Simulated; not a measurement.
# SiPH₃+ (doublet): inputs that go wrong

2 inputs are run for SiPH₃+ (doublet) as typed; the log has to tell whether the result can be used and what must change.

Computed with an electronic-structure code, Gaussian basis. Level: the settings change from run to run.

12 further runs of the same task are left out: 3 that didn't finish, 9 set aside as unsound or not needed. Runs told in other sessions of the task aren't counted.

## 1. The system

The geometry is a PBE0/def2-TZVP stationary point (not a proven minimum) of the parent state, kept for this charge and spin.

5 atoms, charge 1, spin multiplicity 2.

Atoms are counted from 1 here; the program's logs count them from 0.

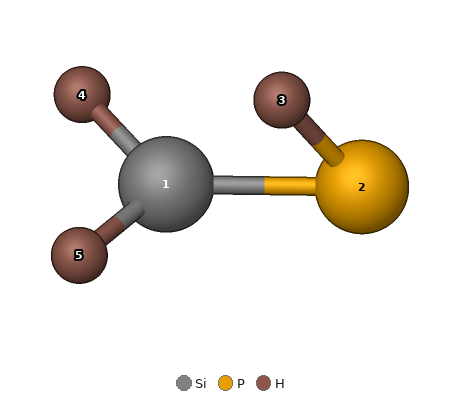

The structure; silicon grey, phosphorus amber, hydrogen brown; atoms are numbered from 1 in the order of the file.

## 2. Input 1

The input, in.yaml:

```yaml
crystal:
  periodic: [false, false, false]
  atoms:
    - {symbol: Si, position_ang: [-0.028171, 0.000000, 1.017664]}
    - {symbol: P, position_ang: [-0.021527, 0.000000, -1.041584]}
    - {symbol: H, position_ang: [1.262650, 0.000001, -0.186858]}
    - {symbol: H, position_ang: [0.091917, 1.187655, 1.919027]}
    - {symbol: H, position_ang: [0.091918, -1.187654, 1.919027]}
basis:
  gaussian: {orbitals: STO-3G}
total_charge: 1
magnetization: {spin_polarized: false, initial_magnetization: 1}
hamiltonian: {xc: {name: PBE}}
correlation: {method: bccd, electrons: all}
accuracy: high
symmetry: c1
```

Started as:

```sh
dft run in.yaml --threads 1 --pin off --events-out ev --progress --plain --max-ram 2393MiB
```

Standard output:

```text
Error: YAML parse error: error: line 16 column 1: unknown field `symmetry`, expected one of crystal, accuracy, basis, kpoints, hamiltonian, magnetization, projection, total_charge, correlation, batch, efield, external_charges, scf, relax, neb, saddle, md, ramp, phonons, dielectric, real_time, elastic, magnetic_configurations, gw, evaluate, workflow, output, checkpoint, execution
  --> <input>:16:1
   |
14 | correlation: {method: bccd, electrons: all}
15 | accuracy: high
16 | symmetry: c1
   | ^ unknown field `symmetry`, expected one of crystal, accuracy, basis, kpoints, hamiltonian, magnetization, projection, total_charge, correlation, batch, efield, external_charges, scf, relax, neb, saddle, md, ramp, phonons, dielectric, real_time, elastic, magnetic_configurations, gw, evaluate, workflow, output, checkpoint, execution
```

Wall time 0.03 s (1 thread of Arm Neoverse V1, shared host).

What is wrong: The run was refused. The input holds a key that the program doesn't read here. To mend it, remove it or spell it as the reference does.

## 3. Input 2

The input, in.yaml:

```yaml
crystal:
  periodic: [false, false, false]
  atoms:
    - {symbol: Si, position_ang: [-0.028171, 0.000000, 1.017664]}
    - {symbol: P, position_ang: [-0.021527, 0.000000, -1.041584]}
    - {symbol: H, position_ang: [1.262650, 0.000001, -0.186858]}
    - {symbol: H, position_ang: [0.091917, 1.187655, 1.919027]}
    - {symbol: H, position_ang: [0.091918, -1.187654, 1.919027]}
basis:
  gaussian: {orbitals: cc-pVDZ}
total_charge: 1
magnetization: {spin_polarized: false, initial_magnetization: 1}
correlation: {method: mp2, frozen_orbitals: {Si: 0}}
scf: {omitted_lower_state_checks: [cluster_reference]}
```

Same command.

Standard output:

```text
Functional definition: HF
  name "HF"
  cite "Fock, Z. Phys. 61, 126 (1930) doi:10.1007/BF01340294"
  parent pbe
  exchange = exact_x
  correlation = 0
these checks for a lower state are left out or cut short: cluster_reference
Error: "frozen_orbitals" has no count for P
```

Wall time 0.03 s (1 thread of Arm Neoverse V1, shared host).

Diagnosis: The run was refused. The frozen-orbital counts are incomplete or too large. Fix: leave frozen_orbitals out, or give each element a count that its core has.

## 4. Summary

| input | level | ended | cause | time |
| --- | --- | --- | --- | --- |
| 1 | BCCD/STO-3G | refused | the input holds a key that the program doesn't read here | 0.03 s |
| 2 | MP2 on ROHF/cc-pVDZ | refused | the frozen-orbital counts are incomplete or too large | 0.03 s |

2 refused.
